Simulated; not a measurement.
# Neighbours in EuNi₂As₂, shell by shell

EuNi₂As₂ in the tetragonal space group I4/mmm, with a = 3.992 Å and c = 9.845 Å. The picture shows the structure after relaxing cell and atoms with LDA.

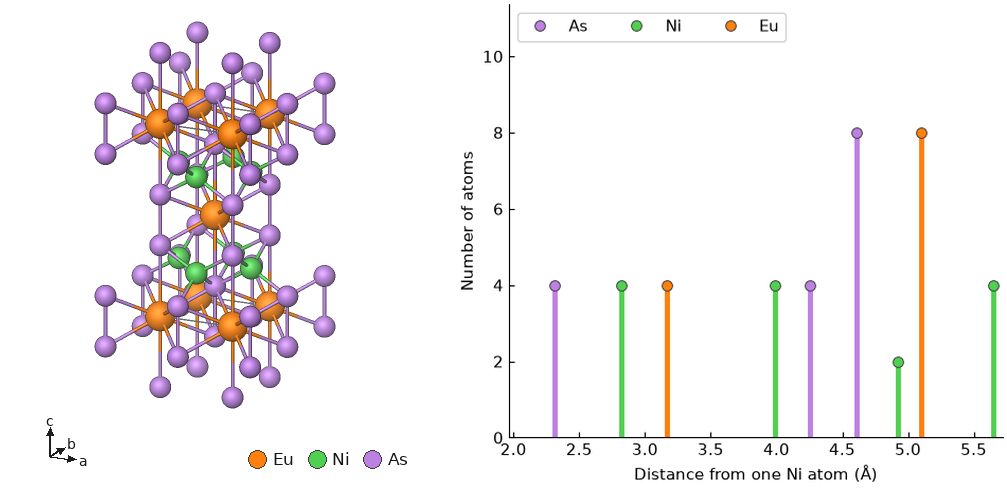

Counting outward from one Ni, the atoms come in shells: 4 As at 2.31 Å, 4 Ni at 2.82 Å, 4 Eu at 3.17 Å and 4 Ni at 3.99 Å. These are the distances at which a pair distribution function of the crystal peaks. The nearest other Ni atoms lie 2.82 Å away, 1.22 times as far as the first shell.

```
distance (Å)  element  atoms
       2.311       As      4
       2.823       Ni      4
       3.169       Eu      4
       3.992       Ni      4
       4.254       As      4
       4.613       As      8
       4.923       Ni      2
       5.097       Eu      8
       5.645       Ni      4
```

The run (cell relaxation, LDA, spin-polarised, EuNi2As2, 5 atoms, k-mesh 10×10×10, cutoff 420 eV) took 2.9 min on 4 threads of Arm Neoverse V1, shared host.
